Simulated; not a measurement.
## Si$_{2}$H$_{6}$: single-point calculation

The run: single-point calculation of Si$_{2}$H$_{6}$. Method and program: RHF-CCSD(T), frozen core/def2-TZVPPD.

The geometry comes from this level: PBE0-D4/def2-TZVP.

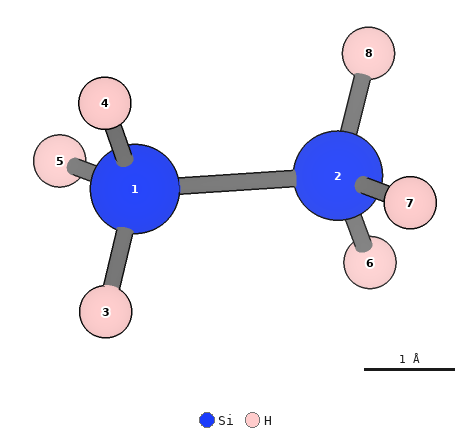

*The structure (ball-and-stick view, seen at a tilt; atoms are numbered from 1 in the order of the input).*

## The input
```yaml
crystal:
  periodic: [false, false, false]
  atoms:
    - {symbol: Si, position_ang: [-0.519115, -1.105635, 1.349755]}
    - {symbol: Si, position_ang: [0.542802, 0.949935, 1.005655]}
    - {symbol: H, position_ang: [0.398908, -2.044060, 2.048677]}
    - {symbol: H, position_ang: [-1.737374, -0.918590, 2.182043]}
    - {symbol: H, position_ang: [-0.923176, -1.719408, 0.055834]}
    - {symbol: H, position_ang: [1.778768, 0.776274, 0.196645]}
    - {symbol: H, position_ang: [0.917693, 1.540499, 2.319043]}
    - {symbol: H, position_ang: [-0.362790, 1.898538, 0.303674]}
basis:
  gaussian: {orbitals: "def2-TZVPPD.json"}
correlation: {method: ccsd_t}
```

Hardware: 4 threads of Arm Neoverse V2, 23 GiB of memory available, shared host.

Run as:
```bash
dft run in.yaml --threads 4 --pin off --events-out ev --progress --plain --max-ram 9574MiB
```

## What the program printed
```
Functional definition: HF
  name "HF"
  cite "Fock, Z. Phys. 61, 126 (1930) doi:10.1007/BF01340294"
  parent pbe
  exchange = exact_x
  correlation = 0
1086 factors; integrals over basis functions are off by at most 7.8e-4 eV
mean field evaluation 1: about -15818.4425 eV, gradient 1.3e1 eV
mean field evaluation 2: about -15818.5282 eV, gradient 1.4e1 eV
mean field evaluation 4: about -15819.7672 eV, gradient 6.1e-1 eV
mean field evaluation 8: about -15819.7672 eV, gradient 3.5e-2 eV
mean field evaluation 16: about -15819.6342 eV, gradient 5.7e-1 eV
mean field -15819.76717238 eV, -581.3657205616 hartree, gradient 8.4e-6 eV, S^2 0.000000; 0 other end points of the search recorded, 0 dependent functions left out
10 core orbitals not correlated: weight in the atoms' cores, before any rotation towards them, 1.000 or more for the frozen orbitals, at most 0.000 for the correlated occupied ones
reference -15819.76717238 eV, -581.3657205616 hartree; 7, 7 occupied and 181, 181 virtual orbitals, 1086 factors
second order -7.24403669 eV of doubles, -0.00000000 eV of singles
cycle   1  -8.23823488 eV  change   -9.9e-1 eV  update   7.5e-2
cycle   2  -8.60089397 eV  change   -3.6e-1 eV  update   2.5e-2
cycle   3  -8.61743469 eV  change   -1.7e-2 eV  update   6.8e-3
cycle   4  -8.61357596 eV  change    3.9e-3 eV  update   2.5e-3
cycle   5  -8.61265410 eV  change    9.2e-4 eV  update   6.9e-4
cycle   6  -8.61261110 eV  change    4.3e-5 eV  update   1.9e-4
cycle   7  -8.61264177 eV  change   -3.1e-5 eV  update   4.7e-5
cycle   8  -8.61265277 eV  change   -1.1e-5 eV  update   1.3e-5
```

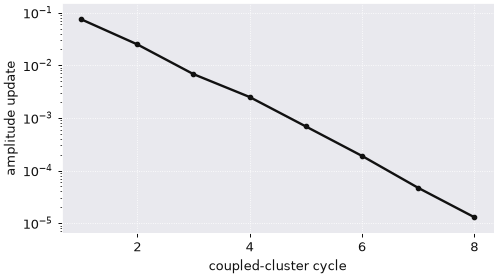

*Convergence of the coupled-cluster equations: amplitude update against the coupled-cluster cycle.*

The residual falls at every step.

```
perturbative correction -0.25926568 eV, -0.0095278379 hartree
Total energy: -15828.63909083 eV, -581.6917575510 hartree
```

## Summary

```tsv
quantity	value
outcome	converged
total energy	−15828.6391 eV
mean-field energy	−15819.7672 eV
CCSD correlation	−8.6127 eV
(T) correction	−0.2593 eV
T1 diagnostic	0.013
SCF solution under orbital rotations	stable
wall time	12 s (CPU time 44 s)
peak memory	2.1 GiB
```
